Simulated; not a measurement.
**Geometry relaxation of Ta$_{27}$CN$_{26}$ (part 1 of 5)**

Ta$_{27}$CN$_{26}$ (defect cell, 54 atoms in the cell), computed with DFT PBE, scalar-relativistic, plane waves, PAW, spin-polarised.

The structure derives from an entry of the Crystallography Open Database.

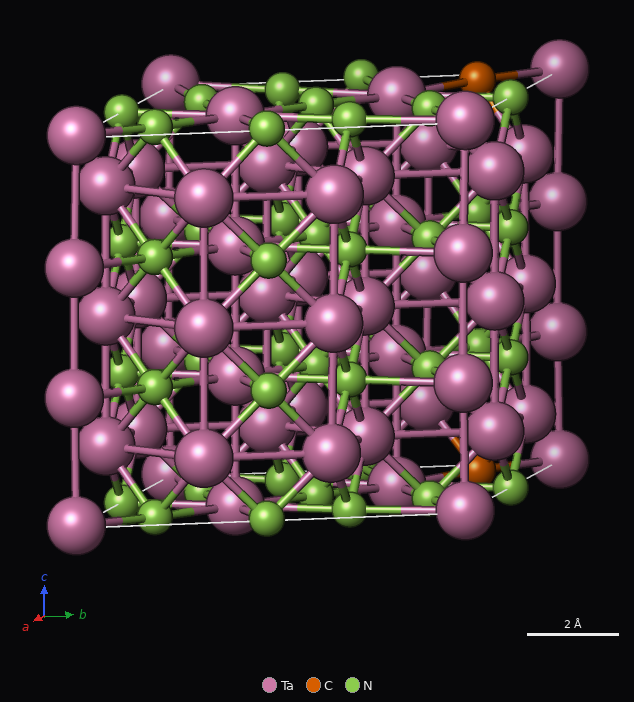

*The input geometry (ball-and-stick view of the cell of the calculation, seen slightly off an axis).*

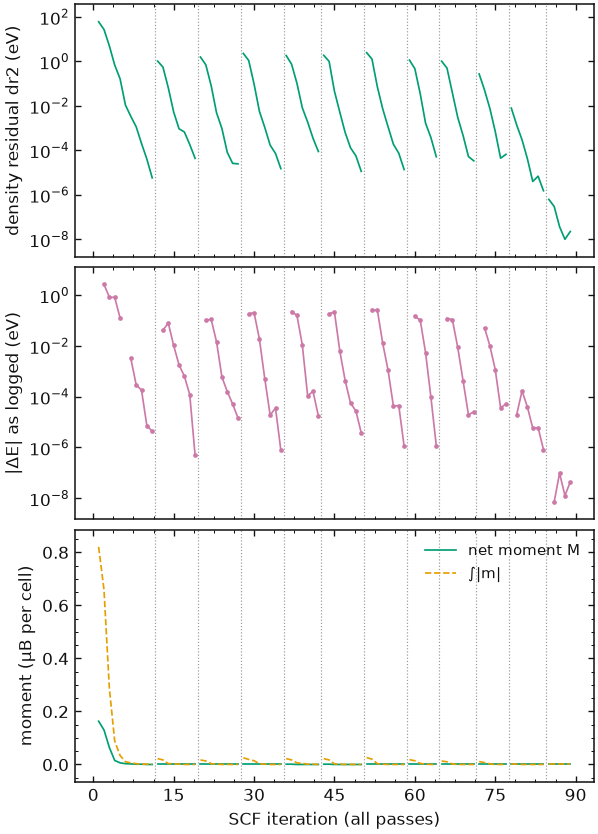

*Convergence of the self-consistent field: density residual dr2, size of the energy change and magnetic moment against the SCF iteration. The dotted lines part the SCF passes of the relaxation: geometry steps, rejected trials and re-solves on a re-selected basis.*

The 12 passes take 5 to 11 iterations each, 89 in all. The net moment goes from 0.2 to 0.0 μB per cell, and ∫|m| falls to zero.

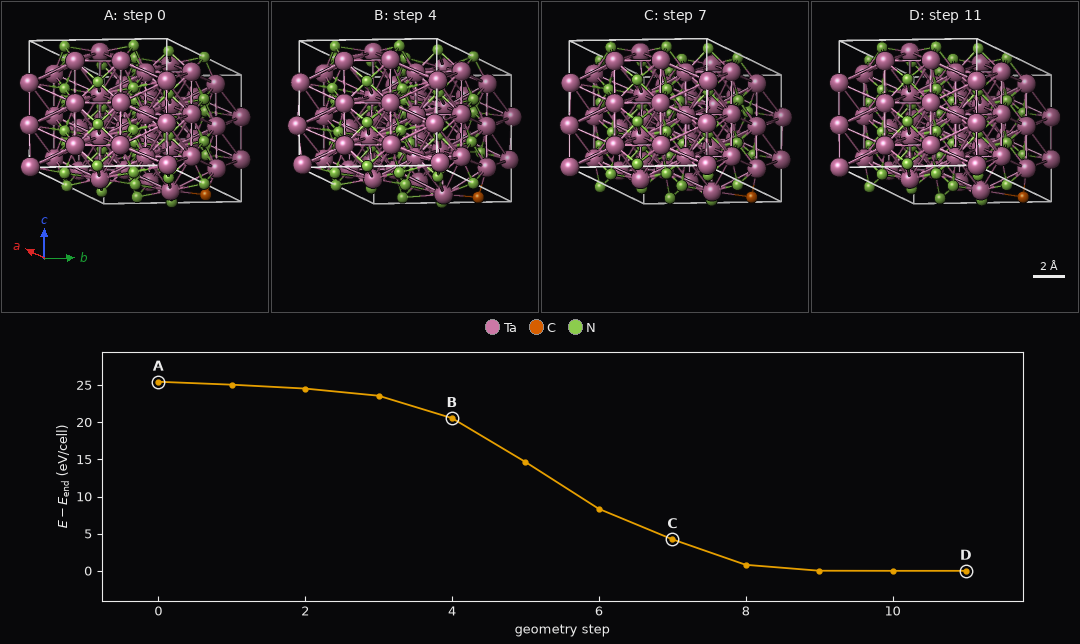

*Frames of the relaxation (ball-and-stick view of the cell of the calculation, seen at an oblique angle) above the curves, on which the letters mark them (the first geometry is step 0 here and step 1 in the log).*

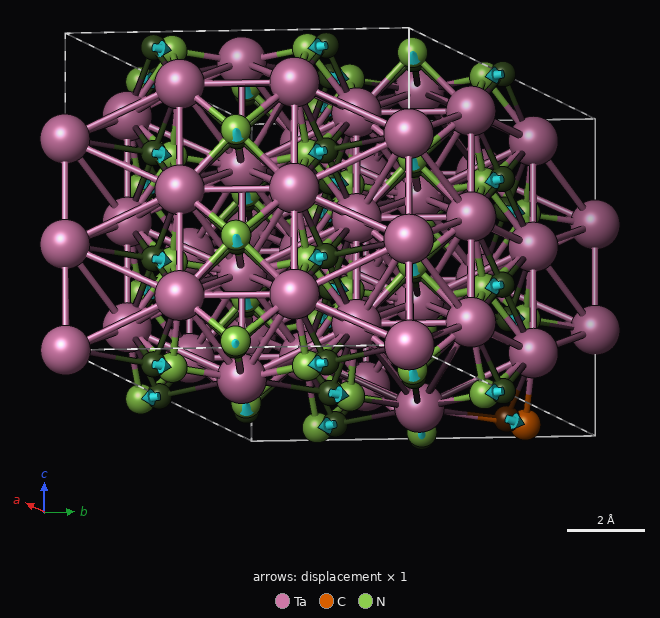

*Start (faint) and end (solid) with the displacements as teal arrows, at true length (ball-and-stick view of the cell of the calculation, seen at an oblique angle).*

The atom that moves furthest is N30 (0.58 Å). Largest moves by element: N 0.58 Å, C 0.56 Å, Ta 0.08 Å. The cell stays as it was. Among the contacts that change: Ta1–C28 2.694 → 2.067 Å, Ta1–N34 2.515 → 3.132 Å, Ta4–N40 2.563 → 3.154 Å, Ta3–N30 2.632 → 2.042 Å. Among the angles that change: Ta10–N31–Ta24 180.0° → 149.4°, Ta13–N35–Ta26 180.0° → 150.1°, Ta10–N46–Ta27 180.0° → 150.6°. The energy falls by 25.442 eV per cell of the calculation in 11 geometry steps. Largest force component: 2.1 eV/Å at the start, 0.022 eV/Å at the end. (Atoms are counted from 1 in the order of the input.)

The input that produced these results follows, with the program's output.

### Input file
```yaml
crystal:
  lattice:
    - [7.7865, 4.495538, 0.0]
    - [-7.7865, 4.495538, 0.0]
    - [0.0, 0.0, 8.724]
  atoms:
    - { symbol: Ta, position: [-0.0066152783, 0.0037347227, 0.005405211] }
    - { symbol: Ta, position: [0.0, 0.0, 0.333333] }
    - { symbol: Ta, position: [0.0, 0.0, 0.666667] }
    - { symbol: Ta, position: [0.3375496247, 0.6685941538, -0.0045310209] }
    - { symbol: Ta, position: [0.333333, 0.666667, 0.333333] }
    - { symbol: Ta, position: [0.333333, 0.666667, 0.666667] }
    - { symbol: Ta, position: [0.666667, 0.333333, 0.0] }
    - { symbol: Ta, position: [0.666667, 0.333333, 0.333333] }
    - { symbol: Ta, position: [0.666667, 0.333333, 0.666667] }
    - { symbol: Ta, position: [0.333333, 0.333333, 0.166667] }
    - { symbol: Ta, position: [0.333333, 0.333333, 0.5] }
    - { symbol: Ta, position: [0.333333, 0.333333, 0.833333] }
    - { symbol: Ta, position: [0.666667, 0.0, 0.166667] }
    - { symbol: Ta, position: [0.666667, 0.0, 0.5] }
    - { symbol: Ta, position: [0.666667, 0.0, 0.833333] }
    - { symbol: Ta, position: [-0.0068834848, 0.659314216, 0.1662902338], spin: 0.5 }
    - { symbol: Ta, position: [0.0, 0.666667, 0.5] }
    - { symbol: Ta, position: [-0.0004085124, 0.6683471433, 0.8298543992], spin: 0.5 }
    - { symbol: Ta, position: [0.3308592999, 1.0000806239, 0.1660855666], spin: 0.5 }
    - { symbol: Ta, position: [0.333333, 1.0, 0.5] }
    - { symbol: Ta, position: [0.3306441764, 0.9941498595, 0.8326465883], spin: 0.5 }
    - { symbol: Ta, position: [0.666667, 0.666667, 0.166667] }
    - { symbol: Ta, position: [0.666667, 0.666667, 0.5] }
    - { symbol: Ta, position: [0.666667, 0.666667, 0.833333] }
    - { symbol: Ta, position: [0.0, 0.333333, 0.166667] }
    - { symbol: Ta, position: [0.0, 0.333333, 0.5] }
    - { symbol: Ta, position: [0.0, 0.333333, 0.833333] }
    - { symbol: C, position: [0.1706941233, 0.8351095378, 0.0074650181], spin: 0.5 }
    - { symbol: "N", position: [0.1656529265, 0.8379512202, 0.3240079279] }
    - { symbol: "N", position: [0.1713803134, 0.8334321876, 0.6679426447] }
    - { symbol: "N", position: [0.5, 0.5, 0.0] }
    - { symbol: "N", position: [0.5, 0.5, 0.333333] }
    - { symbol: "N", position: [0.5, 0.5, 0.666667] }
    - { symbol: "N", position: [0.833333, 0.166667, 0.0] }
    - { symbol: "N", position: [0.833333, 0.166667, 0.333333] }
    - { symbol: "N", position: [0.833333, 0.166667, 0.666667] }
    - { symbol: "N", position: [0.3333451742, 0.1663644156, -0.0021616443] }
    - { symbol: "N", position: [0.333333, 0.166667, 0.333333] }
    - { symbol: "N", position: [0.333333, 0.166667, 0.666667] }
    - { symbol: "N", position: [0.666667, 0.833333, 0.0] }
    - { symbol: "N", position: [0.666667, 0.833333, 0.333333] }
    - { symbol: "N", position: [0.666667, 0.833333, 0.666667] }
    - { symbol: "N", position: [0.0015879451, 0.4957422522, 0.0053668235] }
    - { symbol: "N", position: [0.0, 0.5, 0.333333] }
    - { symbol: "N", position: [0.0, 0.5, 0.666667] }
    - { symbol: "N", position: [0.166667, 0.333333, 0.0] }
    - { symbol: "N", position: [0.166667, 0.333333, 0.333333] }
    - { symbol: "N", position: [0.166667, 0.333333, 0.666667] }
    - { symbol: "N", position: [0.4957218489, -9.78037e-05, -0.000993231] }
    - { symbol: "N", position: [0.5, 0.0, 0.333333] }
    - { symbol: "N", position: [0.5, 0.0, 0.666667] }
    - { symbol: "N", position: [0.8283002969, 0.6665084365, -0.0005542234] }
    - { symbol: "N", position: [0.833333, 0.666667, 0.333333] }
    - { symbol: "N", position: [0.833333, 0.666667, 0.666667] }
magnetization:
  spin_polarized: true
basis:
  ecutwfc: 420
  fft_grid_basis: typed
kpoints:
  mp_grid: { grid: [3, 3, 2] }
hamiltonian:
  xc: pbe
  pseudopotentials: { kind: paw }
scf:
  occupations: { method: gaussian, width: 0.05 }
output:
  forces: true
  stress: false
  eigenvalues: false
  bader: false
  write_density: false
  volumetric_format: npy
  populations: true
relax:
  adjacent_minimum: "off"
  max_steps: 30
  f_tol: 0.05
```

Launch command:
```bash
dft run input.yaml --threads 8 --pin off --max-ram 16384MiB --backend cpu --events-out ev --progress --plain --runs-dir out
```

### Log
```
settings of this run that can trade accuracy for cost: output.eigenvalues: false. Do not mix this run's numbers with those of runs without the same settings; the input reference describes each key
Engine: dft, aarch64-unknown-linux-gnu
Pseudopotentials: kind: paw
Pseudopotential: Ta, paw, valence charge 13, recommended cutoff 420 eV (normal), Ta.paw
Pseudopotential: C, paw, valence charge 4, recommended cutoff 420 eV (normal), C.paw
Pseudopotential: N, paw, valence charge 5, recommended cutoff 420 eV (normal), N.paw
Functional definition: PBE
  parameter kappa = 0.804
  parameter beta = 0.06672455060314922
  exchange = pbe_x(kappa = kappa, mu = beta*pi^2/3)
  correlation = pbe_c(beta = beta)
Crystal: 54 atoms, lattice volume = 610.759 Å³
Basis set: ecut = 420 eV, 11873 PW (Γ), exchange–correlation on 128×128×120 points (8 copies of the dense FFT grid, shifted against one another)
Bands: 298, of which v1, the nominal top of the filled ones, is band 243 counted from 1 (242 counted from 0)
Symmetry: 1 space group operations
Space group: P1 (ITA 1), of the structure as read, at distance tolerance 8.5e-5 Å
Magnetic group: BNS 1.1 (UNI 1), of the structure as read, at distance tolerance 8.5e-5 Å
k-points: 10 of 18 (time reversal used)
Non-local potential: Ta, projectors of the file, l = 0: 3, l = 1: 2, l = 2: 2, l = 3: 1
Non-local potential: C, projectors of the file, l = 0: 2, l = 1: 2, l = 2: 1
Non-local potential: N, projectors of the file, l = 0: 2, l = 1: 2, l = 2: 1
PAW form: soft (Blöchl's): semilocal exchange-correlation on the pseudo side does not see the compensation charge
PAW one-centre angular grid: Ta, 590 points (default); XC on 64 Gauss nodes
PAW one-centre angular grid: C, 110 points (default); XC on 64 Gauss nodes
PAW one-centre angular grid: N, 110 points (default); XC on 64 Gauss nodes
Initial density: superposition of atomic densities (chi_scale 0.1, normalization cell, long waves kept (reshape's long-wave potential 0.17 eV rms))
Starting moments: Σ|m| = 2.5 μB on 5 of 54 sites
Initial wavefunctions: pseudopotential atomic-orbital guess
Functional: x = pbe(κ = 0.804, μ = 0.2195149727645171), c = pbe(β = 0.06672455060314922)
SCF iter   1: F=—  HF=-278444.246845 eV  |F-HF|=—  |Δ(HF+E_count)|=         —  Δρ=4.17e-2 (↑4.03e-2 ↓4.17e-2)  dr2=5.93e1  dr2_m=1.72e-1  M=0.163 μB ∫|m|=0.820 μB  β_m=0.30  ethr=3.10e-3  ⟨swp⟩=5.4  Hψ=21854  notcnv=0  defer=298
Mixer restart at iter 1: flushing history
preconditioner: auto → Kerker (q_TF=auto, 2.625 Å⁻¹)  [metal: Δε(μ)=0.022 eV  Ē_g=9.628 eV  σ=0.050 eV  W_gap=0.24  n_scr=198 (ndim 8)  ℏωp=24.6 eV  f_vac=0.000  D(μ)=10.35/eV (n_scr^D=58)]
spin=Collinear: Kerker preconditioning applied to the charge; magnetization (m = ρ↑ − ρ↓) channel mixes plain (no charge-response kernel on spin).
SCF iter   2: F=—  HF=-278441.603994 eV  |F-HF|=—  |Δ(HF+E_count)|=    2.64e0  Δρ=2.77e-2 (↑2.62e-2 ↓2.77e-2)  dr2=2.67e1  dr2_m=9.52e-2  M=0.130 μB ∫|m|=0.659 μB  β_m=0.53  ethr=3.10e-3  ⟨swp⟩=2.0  Hψ=9175  notcnv=0  defer=950
SCF iter   3: F=—  HF=-278442.429041 eV  |F-HF|=—  |Δ(HF+E_count)|=   8.25e-1  Δρ=9.15e-3 (↑8.54e-3 ↓9.15e-3)  dr2=4.90e0  dr2_m=9.21e-3  M=0.064 μB ∫|m|=0.287 μB  β_m=0.66  ethr=3.10e-3  ⟨swp⟩=2.4  Hψ=8294  notcnv=0  defer=963
SCF iter   4: F=—  HF=-278441.619945 eV  |F-HF|=—  |Δ(HF+E_count)|=   8.09e-1  Δρ=3.57e-3 (↑3.57e-3 ↓3.52e-3)  dr2=6.69e-1  dr2_m=4.36e-4  M=0.015 μB ∫|m|=0.088 μB  β_m=0.73  ethr=1.01e-3  ⟨swp⟩=2.0  Hψ=9150  notcnv=0  defer=990
SCF iter   5: F=—  HF=-278441.745341 eV  |F-HF|=—  |Δ(HF+E_count)|=   1.25e-1  Δρ=1.53e-3 (↑1.51e-3 ↓1.53e-3)  dr2=1.62e-1  dr2_m=6.19e-5  M=0.006 μB ∫|m|=0.034 μB  β_m=0.76  ethr=1.38e-4  ⟨swp⟩=2.0  Hψ=8251  notcnv=0  defer=990
SCF iter   6: F=—  HF=-278441.760504 eV  |F-HF|=—  |Δ(HF+E_count)|=         —  Δρ=5.54e-4 (↑5.54e-4 ↓5.34e-4)  dr2=1.07e-2  dr2_m=6.43e-6  M=0.003 μB ∫|m|=0.010 μB  β_m=0.76  ethr=3.33e-5  ⟨swp⟩=2.0  Hψ=8135  notcnv=0  defer=990
Mixer restart at iter 6: flushing history
SCF iter   7: F=—  HF=-278441.763713 eV  |F-HF|=—  |Δ(HF+E_count)|=   3.21e-3  Δρ=2.54e-4 (↑2.54e-4 ↓2.54e-4)  dr2=3.32e-3  dr2_m=1.30e-6  M=0.002 μB ∫|m|=0.006 μB  β_m=0.83  ethr=2.21e-6  ⟨swp⟩=2.0  Hψ=8797  notcnv=0  defer=990
SCF iter   8: F=—  HF=-278441.763420 eV  |F-HF|=—  |Δ(HF+E_count)|=   2.94e-4  Δρ=1.50e-4 (↑1.50e-4 ↓1.46e-4)  dr2=1.13e-3  dr2_m=2.74e-7  M=0.001 μB ∫|m|=0.003 μB  β_m=0.86  ethr=6.86e-7  ⟨swp⟩=2.0  Hψ=8138  notcnv=0  defer=990
SCF iter   9: F=—  HF=-278441.763241 eV  |F-HF|=—  |Δ(HF+E_count)|=   1.78e-4  Δρ=4.34e-5 (↑4.28e-5 ↓4.34e-5)  dr2=2.00e-4  dr2_m=1.39e-8  M=0.001 μB ∫|m|=0.001 μB  β_m=0.87  ethr=2.33e-7  ⟨swp⟩=2.0  Hψ=8138  notcnv=0  defer=990
SCF iter  10: F=—  HF=-278441.763248 eV  |F-HF|=—  |Δ(HF+E_count)|=   7.13e-6  Δρ=1.84e-5 (↑1.82e-5 ↓1.84e-5)  dr2=3.95e-5  dr2_m=4.27e-9  M=0.000 μB ∫|m|=0.001 μB  β_m=0.94  ethr=4.13e-8  ⟨swp⟩=2.0  Hψ=8136  notcnv=0  defer=990
SCF iter  11: F=-278441.763239 eV  HF=-278441.763244 eV  |F-HF|=5.09e-6  |Δ(HF+E_count)|=   4.29e-6  Δρ=1.07e-5 (↑1.07e-5 ↓1.07e-5)  dr2=5.65e-6  dr2_m=5.29e-10  M=0.000 μB ∫|m|=0.000 μB  ethr=8.14e-9  ⟨swp⟩=1.6  Hψ=14200  notcnv=0
WARN: the starting moments were not kept: the SCF closed with an absolute magnetisation of 2.1e-4 μB, where they sum to 2.5 μB in size (5 sites). That is at most 0.1 of that sum. Measured as dr2_m measures the in/out step, that magnetisation stands 7.9e-10 eV from none, at or under the dr2_threshold of 6.3e-5 eV: it is no larger than a step whose dr2_m would equal this threshold. The system may hold no moment; this SCF shows only that its start led to no more than that. To try another start: raise the starting moments (crystal.atoms[].spin, magnetization.per_species, magnetization.initial_magnetization, or on a non-collinear deck that types none of these the spinor_matrix: blocks that start its atoms; where the total moment is fixed, keep their sum and leave initial_magnetization as it is; typed ones take the place of any that the run laid by itself, positive ones on a crystal's lanthanoids without a Hubbard term where scf.initial_density.shell_occupations: [] is typed) or, if the notice of its spin-set hold's release reads "site moments contracting" or "site moments show no strong build", lengthen the hold (scf.mixing.spin_hold: { on: { confirm: 4 } }). Each may lead to a state that holds a moment. A second SCF, from the converged charge density, with the starting moments and any scf.initial_density.shell_occupations laid on it anew, would have followed, and was not run: the deck does not ask for one (magnetization.retry_lost_moments is false, the default). To let it run, set magnetization.retry_lost_moments: true and run the deck again, where that key's refused combinations let it; where memory then withholds it, that run's warning says so.
SCF 1 converged in 11 iterations: F = -278441.763239 eV  dr2 = 5.65e-6
  greatest PAW one-centre occupation: 1.000 electrons in one spin orbital (limit 2), on the Ta atom at site 18 (counted from 0), in its partial waves of l = 0
relax step   1: F+E_penalty+E_count = -278441.76323903 eV  Δ(F+E_penalty+E_count) = +0.000e0 eV  max|allowed force component| = 2.101e0 eV/Å  Δτ_max = 0.0000 Å  (11 SCF iters, dr2 threshold 6.25e-5 eV, accepted)
Initial density: handed on by an earlier stage of this run
Starting moments: Σ|m| = 2.5 μB on 5 of 54 sites; this step starts from the density that it was given
Initial wavefunctions: those handed on with the density
iter 1 solved again at ethr=2.06e-4 eV; its pass at ethr=3.10e-3 eV (dr2=1.00e0 eV) is discarded
```

Run time: the run behind this (54 atoms in its input) took 32 min on 8 threads of Arm Neoverse N1, with a peak memory of 7.3 GiB. The host was shared, and the program was a development build.
